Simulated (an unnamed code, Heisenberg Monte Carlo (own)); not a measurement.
**EuCd2P2: checking a spin model with pencil and paper**

Given the computed couplings of EuCd2P2, work out by hand what they imply, and check the program's own numbers.

Main program and level: unnamed code; PBE with U = 6 eV on Eu f; plane-wave spin-polarised DFT, collinear, PAW, exchange couplings from one run's states; PAW set soft_1.

## (1) Set-up

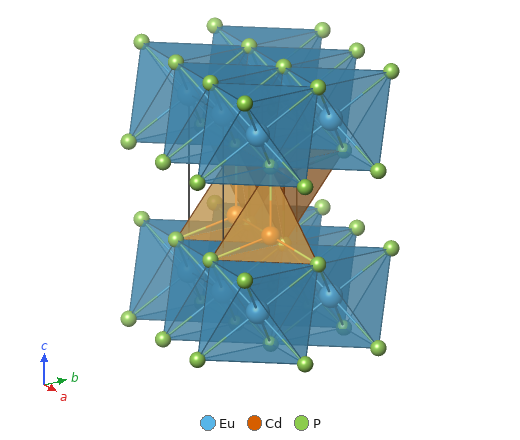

The starting structure, seen slightly off an axis (europium blue, cadmium orange, phosphorus green). 2×1×1 cells are drawn. Some periodic images of atoms are drawn too.

Coordinates:

```cif
data_structure
_symmetry_space_group_name_H-M 'P 1'
_symmetry_Int_Tables_number 1
_cell_length_a 4.3397
_cell_length_b 4.3397
_cell_length_c 7.1326
_cell_angle_alpha 90.000
_cell_angle_beta 90.000
_cell_angle_gamma 120.000
_cell_volume 116.33
loop_
_atom_site_label
_atom_site_type_symbol
_atom_site_fract_x
_atom_site_fract_y
_atom_site_fract_z
_atom_site_occupancy
Eu1 Eu 0.00000 0.00000 0.00000 1
Cd2 Cd 0.66667 0.33333 0.36159 1
Cd3 Cd 0.33333 0.66667 0.63841 1
P4 P 0.66667 0.33333 0.75297 1
P5 P 0.33333 0.66667 0.24703 1
```

## (2) Given

input.yaml

```yaml
crystal:
  lattice:
    - [4.3397285508, 0.0, 0.0]
    - [-2.1698642754, 3.7583151705, 0.0]
    - [0.0, 0.0, 7.13261692]
  atoms:
    - { symbol: Eu, position: [0.0, 0.0, 0.0], spin: 6.9 }
    - { symbol: Cd, position: [0.66666667, 0.33333333, 0.36159118] }
    - { symbol: Cd, position: [0.33333333, 0.66666667, 0.63840882] }
    - { symbol: P, position: [0.66666667, 0.33333333, 0.75297234] }
    - { symbol: P, position: [0.33333333, 0.66666667, 0.24702766] }
magnetization:
  spin_polarized: true
kpoints:
  mp_grid: { grid: [8, 8, 8] }
  band_path:
    path:
      - [0.0, 0.0, 0.0]
      - [0.5, 0.0, 0.0]
      - [0.3333333333, 0.3333333333, 0.0]
      - [0.0, 0.0, 0.0]
      - [0.0, 0.0, 0.5]
      - [0.5, 0.0, 0.5]
      - [0.3333333333, 0.3333333333, 0.5]
    npoints: 11
hamiltonian:
  xc: pbe
  hubbard:
    sites: [{ species: Eu, l: f, u_eff: 6.0 }]
    projectors: ortho-atomic
  pseudopotentials: { kind: paw, paw: { folder: soft_1 } }
scf:
  occupations: { method: fermi_dirac, width: 0.05 }
  lower_state_search: "off"
output:
  write_bands: true
  eigenstates:
    nscf_kmesh: { grid: [10, 10, 6] }
    top_band: c102
    exchange_couplings: { magnetic: [{ species: Eu }] }
checkpoint:
  read: ground.run
```

The run is started by

```bash
dft run input.yaml --threads 4 --pin off --max-ram 8192MiB --backend cpu --events-out ev --progress --plain --runs-dir out
```

Numbers of over 12 decimals in the logs are rounded to 6 here.

The log of the run:

```text
[...]
k-point 1 ↑: bands = [... 30 lower, 9.1645, 9.1974, 9.1974, 9.2401, 10.4108, 10.7680, 10.7680, 11.4975, ... 7 higher]
  k-point 2 ↑: bands = [... 30 lower, 9.1661, 9.2401, 9.3084, 9.3084, 9.8545, 10.5934, 10.5934, 11.4527, ... 7 higher]
  k-point 64 ↓: bands = [... 30 lower, 12.7642, 13.1905, 14.2065, 14.4163, 15.0710, 15.2183, 16.3392, 16.7540, ... 7 higher]
Occupation matrices written to <dir>
[key lines of the parts left out:]
SCF converged after 2 iterations
Magnetization: 7.0000 μB (37.0000 up, 30.0000 down)
Free energy (F): -26790.182059 eV
Fermi energy:    11.082022 eV
```

Wall time 4.8 min (4 threads of Intel Xeon Platinum 8375C at 2.90GHz (Ice Lake), shared host); peak memory 4.6 GiB; 18 min of CPU time.

This run about the ferromagnetic state, at constrained moments, gave the couplings below. The convention is E = −Σ J_ij e_i·e_j over ordered pairs of unit vectors, so every pair counts twice and J > 0 favours parallel moments. The Eu atoms that carry the moments see the same couplings, so one of them stands for all; s is +1 for neighbours whose moment is parallel in this state and −1 for opposed ones.

```
distance (Å)  neighbours z   s   J (meV)
        4.34             6  +1     0.452
        7.13             2  +1    0.0308
        7.52             6  +1  -0.00576
        8.35            12  +1    0.0118
        8.68             6  +1    0.0137
       10.36             6  +1   0.00154
       10.36             6  +1   -0.0314
```

Shells beyond 10.36 Å are left out: from this cut on the running sum stays, over the next shells, within 2.5 % of the sum out to 11.2 Å, so closeness to the program's value is partly built in; the exercise shows the formula.

## (3) Mean-field temperature

Replace the neighbours of one spin by their thermal mean, ⟨e_j⟩ = s_j m ẑ. Since each pair enters the energy twice, the spin feels E = −h e_z with h = 2 J₀ m and J₀ = Σ z s J. A classical unit vector in this field has m = L(h/k_BT), and the Langevin function starts as L(x) ≈ x/3. A solution with m ≠ 0 first appears where 2 J₀/(3 k_BT) = 1.

| distance (Å) | z × s × J | term (meV) | running J₀ (meV) | 2 J₀/3k_B (K) |
| --- | --- | --- | --- | --- |
| 4.34 | 6 × (+1) × (0.452) | 2.71 | 2.71 | 21.0 |
| 7.13 | 2 × (+1) × (0.0308) | 0.0616 | 2.77 | 21.5 |
| 7.52 | 6 × (+1) × (-0.00576) | -0.0346 | 2.74 | 21.2 |
| 8.35 | 12 × (+1) × (0.0118) | 0.142 | 2.88 | 22.3 |
| 8.68 | 6 × (+1) × (0.0137) | 0.0822 | 2.96 | 22.9 |
| 10.36 | 6 × (+1) × (0.00154) | 0.00924 | 2.97 | 23.0 |
| 10.36 | 6 × (+1) × (-0.0314) | -0.188 | 2.78 | 21.5 |

With k_B = 0.08617 meV/K: T = 2 × 2.784 / (3 × 0.08617) = 21.5 K. The program, summing all shells, gives 21.7 K.

## (4) Spin waves

A small precession e_i ∝ exp(iq·R_i) about the ferromagnet obeys ħω(q) = (2g/μ)[J(0) − J(q)], without damping, with g = 2, μ = 6.997 the moment in Bohr magnetons that a rotation carries, and J(q) = Σ J cos(q·R). At the point K, q = (0.333, 0.333, 0.000) in fractions of the reciprocal vectors:

| distance (Å) | z | Σ cos(q·R) | (z − Σ cos) × J (meV) |
| --- | --- | --- | --- |
| 4.34 | 6 | -3.00 | 4.07 |
| 7.13 | 2 | 2.00 | 0 |
| 7.52 | 6 | 6.00 | -4.5e-9 |
| 8.35 | 12 | -6.00 | 0.212 |
| 8.68 | 6 | -3.00 | 0.123 |
| 10.36 | 6 | 6.00 | 1.2e-9 |
| 10.36 | 6 | 6.00 | -2.5e-8 |

The sum is 4.40 meV, so ħω = 4 × 4.404 / 6.997 = 2.52 meV. The program's branch has 2.54 meV there.

## (5) A check against total energies

The energy of a collinear order is −Σ z s J a spin, with the signs s of that order. Summed by program over every pair out to 11.2 Å, against the free energies of self-consistent runs at a smearing of 0.05 eV (meV a magnetic atom, above «ferro +»; q in fractions of the reciprocal vectors of the smallest cell):

| typed order | from the couplings | self-consistent | largest moment (μB) |
| --- | --- | --- | --- |
| antiferro q=(0,1/2,0) +− | 3.52 | 2.95 | 6.89 |

## (6) What came out

- J₀ from the table: 2.78 meV
- mean-field temperature by hand: 21.5 K
- mean-field temperature of the program: 21.7 K
- magnon at K, by hand and by the program: 2.52 and 2.54 meV

What this shows: The table gives J₀ = 2.78 meV and a mean-field temperature of 21.5 K, 0.73 % from the program's value. Summed by distance, the neighbours at 4.34 Å support the order most, with 2.71 meV. The negative terms, 2 of 7, work against the order and lower J₀ by 0.223 meV together. The couplings miss the energies of the other orders by up to 19 %; leaving out the last 1 Å of pairs moves the sums by up to 0.239 meV. Fluctuations lower the estimate: 10.8 K by Tyablikov, 13.4 K by Monte Carlo (own code), smoothed heat-capacity peak and 5.79 K by its susceptibility peak, against 21.7 K in mean field. The measured 11 K (Neel temperature; “Dipolar Magnetic Interactions and A-type Antiferromagnetic Order in the Zintl Phase Insulator EuZn2P2” (2022, arxiv:2203.12739)) is not set against the computed temperatures: the state computed is of another kind than the measured one, or its couplings lead away from it.

**Limits.** This exercise is set only for crystals whose listed pairs give the program's mean-field value within 4 %, so that agreement is no test of the method. Temperatures are for classical spins of fixed length. Couplings of f moments are uncertain: rigid ones can be several times the constrained ones, and both can miss. The cell is a computed entry of a database, at its computed volume; whether it is the phase that this substance takes at low temperature was not checked, so the results belong to this structure alone. The program's own search for lower states was off in the run that this rests on. The 4f shell is half filled, so it carries no orbital moment to first order.

[Logs and program files are shortened in this print: banners, set-up blocks, solver, clock and traceback lines can be left out without a mark of their own.]

[Logs are printed without paths, hosts, clocks, repeated set-up lines and the standing remarks that a program may print on its own settings, such as how far it seeks lower states.]

[Hosts, paths, dates, database ids (printed as entryN), source tags and the programs' standing remarks are cut or masked in the printed files.]

[Where a cell is said to come from a database of computed structures, the database is the Materials Project.]
